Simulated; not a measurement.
# Al₂O+ (doublet): one geometry, many settings

What do other methods and options give for Al₂O+ (doublet) at this geometry, and how long do they take?

Program: an electronic-structure code, Gaussian basis. Level of theory: the settings change from run to run. These are calculated values, not measurements.

40 further runs of the same task are left out: 12 for a known fault of the program, 14 that didn't finish, 14 set aside as unsound or not needed.

**1. What is computed**

The geometry is a PBE0/def2-TZVP stationary point (not a proven minimum) of the parent state, kept for this charge and spin.

3 atoms, charge 1, spin multiplicity 2.

Atoms are counted from 1 here; the program's logs count them from 0.

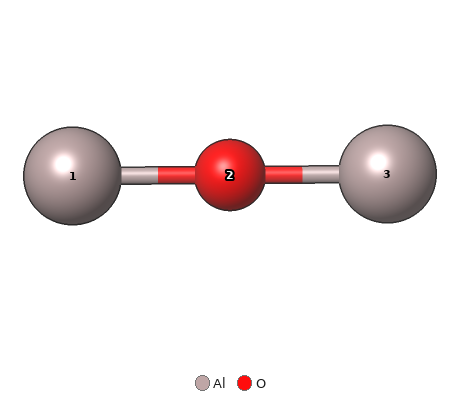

The structure; aluminium light grey, oxygen red; atoms are numbered from 1 in the order of the file.

Coordinates:

| atom | x (Å) | y (Å) | z (Å) |
| --- | --- | --- | --- |
| Al1 | 0.00000 | 0.00000 | 1.69910 |
| O2 | 0.00000 | 0.00000 | 0.00000 |
| Al3 | 0.00000 | 0.00000 | -1.69910 |

**2. HF/6-31G***

File in.yaml:

```yaml
crystal:
  periodic: [false, false, false]
  atoms:
    - {symbol: Al, position_ang: [0.000000, 0.000000, 1.699100]}
    - {symbol: O, position_ang: [0.000000, 0.000000, 0.000000]}
    - {symbol: Al, position_ang: [0.000000, 0.000000, -1.699100]}
basis:
  gaussian: {orbitals: "6-31G*", fitting: {mean_field: def2-universal-jkfit}}
total_charge: 1
magnetization: {spin_polarized: false, initial_magnetization: 1}
hamiltonian: {xc: hf}
output: {forces: true, orbitals: {seedname: orbitals}}
```

Command:

```
$ dft run in.yaml --threads 1 --pin off --events-out ev --progress --plain --max-ram 2393MiB
```

Standard output:

```text
Functional definition: HF
  name "HF"
  cite "Fock, Z. Phys. 61, 126 (1930) doi:10.1007/BF01340294"
  parent pbe
  exchange = exact_x
  correlation = 0
333 factors; integrals over basis functions are off by at most 1.2e-2 eV
mean field evaluation 1: about -15184.2941 eV, gradient 7.8e1 eV
mean field evaluation 2: about -15177.7836 eV, gradient 9.0e1 eV
mean field evaluation 4: about -15197.0720 eV, gradient 1.3e0 eV
mean field evaluation 8: about -15197.1661 eV, gradient 6.9e-1 eV
mean field evaluation 16: about -15184.2941 eV, gradient 7.8e1 eV
mean field evaluation 32: about -15196.4357 eV, gradient 7.0e0 eV
mean field -15197.24073511 eV, -558.4882959555 hartree, gradient 3.8e-5 eV, S^2 0.750000; 3 other end points of the search recorded, 0 dependent functions left out
the calculation of the forces begins
reference -15197.24073511 eV, -558.4882959555 hartree; 17, 16 occupied and 36, 37 virtual orbitals, 333 factors
WARN: the results are in doubt because the forces break the atoms' symmetry
Total energy: -15197.24073511 eV, -558.4882959555 hartree
Atom 0 at     0.000000     0.000000     1.699100 Å, force    -0.000000    -0.000000     1.694903 eV/Å
Atom 1 at     0.000000     0.000000     0.000000 Å, force     0.000000     0.000000    -3.809233 eV/Å
Atom 2 at     0.000000     0.000000    -1.699100 Å, force    -0.000000    -0.000000     2.114329 eV/Å
Dipole moment:    -0.000000    -0.000000    -1.400518 e Å
In doubt: the forces break the atoms' symmetry
```

It took 0.85 s on 1 thread of Arm Neoverse V1, shared host.

The program marks this result as in doubt; its last lines say why.

**3. CCSD(T) on ROHF/cc-pVDZ**

File in.yaml:

```yaml
crystal:
  periodic: [false, false, false]
  atoms:
    - {symbol: Al, position_ang: [0.000000, 0.000000, 1.699100]}
    - {symbol: O, position_ang: [0.000000, 0.000000, 0.000000]}
    - {symbol: Al, position_ang: [0.000000, 0.000000, -1.699100]}
basis:
  gaussian: {orbitals: cc-pVDZ, fitting: {mean_field: def2-universal-jkfit}}
total_charge: 1
magnetization: {spin_polarized: false, initial_magnetization: 1}
correlation: {method: ccsd_t, electrons: valence}
```

Launched as before.

Standard output:

```text
Functional definition: HF
  name "HF"
  cite "Fock, Z. Phys. 61, 126 (1930) doi:10.1007/BF01340294"
  parent pbe
  exchange = exact_x
  correlation = 0
333 factors; integrals over basis functions are off by at most 8.9e-2 eV
mean field evaluation 1: about -15185.1266 eV, gradient 7.7e1 eV
mean field evaluation 2: about -15178.4073 eV, gradient 9.0e1 eV
mean field evaluation 4: about -15197.8852 eV, gradient 1.3e0 eV
mean field evaluation 8: about -15197.9026 eV, gradient 1.4e-2 eV
mean field evaluation 16: about -15197.9758 eV, gradient 6.8e-1 eV
mean field evaluation 32: about -15197.9026 eV, gradient 3.1e-6 eV
mean field evaluation 64: about -15195.5617 eV, gradient 2.5e-4 eV
mean field evaluation 96: about -15195.5617 eV, gradient 3.5e-3 eV
mean field evaluation 128: about -15184.4466 eV, gradient 1.3e-3 eV
mean field evaluation 160: about -15197.8978 eV, gradient 1.1e0 eV
mean field evaluation 192: about -15192.2560 eV, gradient 6.1e-3 eV
mean field evaluation 224: about -15190.2063 eV, gradient 2.1e-3 eV
mean field evaluation 256: about -15189.6343 eV, gradient 1.9e-1 eV
mean field evaluation 288: about -15187.2697 eV, gradient 2.5e-2 eV
mean field -15198.04483560 eV, -558.5178461035 hartree, gradient 7.1e-6 eV, S^2 0.750000; 9 other end points of the search recorded, 0 dependent functions left out
mean field evaluation 320: about -15198.0622 eV, gradient 5.4e-1 eV
mean field evaluation 352: about -15190.6668 eV, gradient 2.2e0 eV
determinant -15198.04483560 eV, -558.5178461035 hartree, with singles and doubles -15205.46669032 eV, -558.7905942339 hartree
determinant -15197.90263654 eV, -558.5126203845 hartree, with singles and doubles -15205.52365079 eV, -558.7926874923 hartree
determinant -15196.88735371 eV, -558.4753094288 hartree, with singles and doubles -15204.42560185 eV, -558.7523349380 hartree
determinant -15195.56167001 eV, -558.4265914514 hartree, with singles and doubles -15202.40194212 eV, -558.6779668149 hartree
determinant -15198.04483560 eV, -558.5178461035 hartree, with singles and doubles -15205.49606217 eV, -558.7916736295 hartree
determinant -15197.90263654 eV, -558.5126203845 hartree, with singles and doubles -15205.52228301 eV, -558.7926372273 hartree
11 core orbitals not correlated: weight in the atoms' cores, before any rotation towards them, 1.000 or more for the frozen orbitals, at most 0.000 for the correlated occupied ones
reference -15197.90263654 eV, -558.5126203845 hartree; 6, 5 occupied and 33, 34 virtual orbitals, 333 factors
second order -7.19156705 eV of doubles, -0.08453830 eV of singles
cycle   1  -7.07722878 eV  change   -6.4e-1 eV  update   9.2e-2
cycle   2  -7.54236058 eV  change   -4.7e-1 eV  update   4.5e-2
cycle   3  -7.61778663 eV  change   -7.5e-2 eV  update   1.7e-2
cycle   4  -7.61412483 eV  change    3.7e-3 eV  update   6.3e-3
cycle   5  -7.62101415 eV  change   -6.9e-3 eV  update   2.1e-3
cycle   6  -7.61926745 eV  change    1.7e-3 eV  update   7.7e-4
cycle   7  -7.61953228 eV  change   -2.6e-4 eV  update   2.8e-4
cycle   8  -7.61968018 eV  change   -1.5e-4 eV  update   9.9e-5
cycle   9  -7.61962391 eV  change    5.6e-5 eV  update   3.5e-5
cycle  10  -7.61965088 eV  change   -2.7e-5 eV  update   1.2e-5
cycle  11  -7.61964653 eV  change    4.4e-6 eV  update   4.7e-6
cycle  12  -7.61964714 eV  change   -6.2e-7 eV  update   2.0e-6
perturbative correction -0.29319347 eV, -0.0107746614 hartree
WARN: these amplitudes may be one of several solutions (largest doubles amplitude 0.08, level shift 4.48 eV)
Total energy: -15205.81547716 eV, -558.8034119136 hartree
```

It took 7.5 s on 1 thread of Arm Neoverse V1, shared host.

From the report: correlation -7.9128 eV; T1 0.030; largest double amplitude 0.08. The report flags that the cluster equations may have other roots.

**4. CISD/cc-pVDZ**

File in.yaml:

```yaml
crystal:
  periodic: [false, false, false]
  atoms:
    - {symbol: Al, position_ang: [0.000000, 0.000000, 1.699100]}
    - {symbol: O, position_ang: [0.000000, 0.000000, 0.000000]}
    - {symbol: Al, position_ang: [0.000000, 0.000000, -1.699100]}
basis:
  gaussian: {orbitals: cc-pVDZ}
total_charge: 1
magnetization: {spin_polarized: false, initial_magnetization: 1}
correlation: {active_space: {ras: {orbitals: [5, 1, 33], electrons: 11, max_holes: 2, max_particles: 2}, fixed_orbitals: true}}
output: {forces: true}
```

Same command.

Standard output:

```text
Functional definition: HF
  name "HF"
  cite "Fock, Z. Phys. 61, 126 (1930) doi:10.1007/BF01340294"
  parent pbe
  exchange = exact_x
  correlation = 0
491 factors; integrals over basis functions are off by at most 5.1e-4 eV
mean field evaluation 1: about -15185.1232 eV, gradient 7.7e1 eV
mean field evaluation 2: about -15185.1265 eV, gradient 7.7e1 eV
mean field evaluation 4: about -15197.6525 eV, gradient 8.9e0 eV
mean field evaluation 8: about -15197.9037 eV, gradient 2.1e-3 eV
mean field evaluation 16: about -15197.9037 eV, gradient 3.8e-5 eV
mean field evaluation 32: about -15198.0459 eV, gradient 2.7e-6 eV
mean field evaluation 64: about -15196.1736 eV, gradient 3.0e0 eV
mean field evaluation 96: about -15197.9037 eV, gradient 3.6e-5 eV
mean field -15198.04593534 eV, -558.5178865183 hartree, gradient 2.7e-6 eV, S^2 0.750000; 9 other end points of the search recorded, 0 dependent functions left out
reference -15198.04593534 eV, -558.5178865183 hartree; 17, 16 occupied and 33, 34 virtual orbitals, 491 factors
state -15204.73897446 eV, -558.7638511693 hartree
the calculation of the forces begins
WARN: the results are in doubt because the forces break the atoms' symmetry
Total energy: -15204.73897446 eV, -558.7638511693 hartree
Atom 0 at     0.000000     0.000000     1.699100 Å, force    -0.000000    -0.000000    -0.239860 eV/Å
Atom 1 at     0.000000     0.000000     0.000000 Å, force    -0.000000     0.000000     2.501484 eV/Å
Atom 2 at     0.000000     0.000000    -1.699100 Å, force    -0.000000    -0.000000    -2.261624 eV/Å
Dipole moment:     0.000000    -0.000000     0.909888 e Å
In doubt: the forces break the atoms' symmetry
```

Run time: 4.7 s. Hardware: 1 thread of Arm Neoverse V1, shared host.

From the report: 19,238 determinants. Mind the lines of doubt at the end of the log.

**5. HF/cc-pVDZ**

File in.yaml:

```yaml
crystal:
  periodic: [false, false, false]
  atoms:
    - {symbol: Al, position_ang: [0.000000, 0.000000, 1.699100]}
    - {symbol: O, position_ang: [0.000000, 0.000000, 0.000000]}
    - {symbol: Al, position_ang: [0.000000, 0.000000, -1.699100]}
basis:
  gaussian: {orbitals: cc-pVDZ}
total_charge: 1
magnetization: {spin_polarized: true, initial_magnetization: 1}
hamiltonian: {xc: hf}
scf: {lower_state_search: light}
output: {orbitals: {seedname: orbitals}}
```

Same command.

Standard output:

```text
Functional definition: HF
  name "HF"
  cite "Fock, Z. Phys. 61, 126 (1930) doi:10.1007/BF01340294"
  parent pbe
  exchange = exact_x
  correlation = 0
491 factors; integrals over basis functions are off by at most 5.1e-4 eV
mean field evaluation 1: about -15185.1376 eV, gradient 5.6e1 eV
mean field evaluation 2: about -15185.1409 eV, gradient 5.6e1 eV
mean field evaluation 4: about -15197.8835 eV, gradient 4.4e0 eV
mean field evaluation 8: about -15198.0919 eV, gradient 1.3e-1 eV
mean field evaluation 16: about -15198.1049 eV, gradient 3.4e-1 eV
mean field evaluation 32: about -15198.0873 eV, gradient 7.1e-3 eV
mean field evaluation 64: about -15198.1055 eV, gradient 1.4e-1 eV
mean field evaluation 96: about -15198.0964 eV, gradient 3.2e-1 eV
mean field evaluation 128: about -15185.1376 eV, gradient 5.6e1 eV
mean field -15198.10969021 eV, -558.5202294665 hartree, gradient 2.0e-5 eV, S^2 0.775717; 4 other end points of the search recorded, 0 dependent functions left out
reference -15198.10969021 eV, -558.5202294665 hartree; 17, 16 occupied and 33, 34 virtual orbitals, 491 factors
Total energy: -15198.10969021 eV, -558.5202294665 hartree
```

It took 1.7 s on 1 thread of Arm Neoverse V1, shared host.

From the report: ⟨S²⟩ of the determinant 0.776 (pure doublet: 0.75).

(Continued in part 2 of 2.)
